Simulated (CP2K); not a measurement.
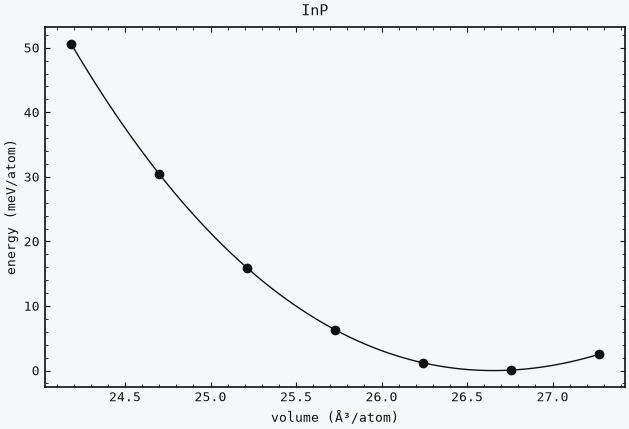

The figure shows the energy against volume for InP, space group P6_3mc (No. 186).

Starting cell:
```
CELL_PARAMETERS angstrom
4.16811 0.00000 0.00000
-2.08406 3.60969 0.00000
0.00000 0.00000 6.83999
ATOMIC_POSITIONS crystal
In 0.33333 0.66667 0.00020
In 0.66667 0.33333 0.50020
P 0.33333 0.66667 0.37480
P 0.66667 0.33333 0.87480
```

Calculation (CP2K 2026.2): DFT in Gaussian orbitals with a plane-wave density, no spin polarisation; energies at scaled volumes of the given cell, shape and fractions fixed, counted from the fit's minimum, third-order Birch-Murnaghan fit. Level: PBE.

| setting | value |
| --- | --- |
| k mesh | 7×7×4 |
| occupations | Fermi–Dirac |
| smearing width | 0.05 eV |
| potentials | GTH PBE with UZH TZVP basis |
| density cutoff | 6123 eV |
| program settings | ngrids 4, basis sets In TZVP-MOLOPT-PBE-GTH-q13, basis sets P TZVP-MOLOPT-PBE-GTH-q5, cutoff ry 450 Ry, rel cutoff ry 60 Ry |

From this curve and the settings, what does the calculation give for the pressure at the same points?

The pressure falls from 7.20 GPa at volume 24.18 Å³/atom to −1.29 GPa at 27.27 Å³/atom, and changes sign near 26.66 Å³/atom.

```tsv
volume (Å³/atom)	pressure (GPa)
24.18	7.20
24.70	5.37
25.21	3.73
25.73	2.26
26.24	0.95
26.76	-0.23
27.27	-1.29
```

Caveats: shape and atomic fractions are frozen while scaling, which makes layered, chain and framework solids too stiff.

Timing: the PBE equation of state behind this (4 atoms in its input) needed 7.5 min of wall time on one thread of Arm Neoverse V1. The host was shared with other jobs.
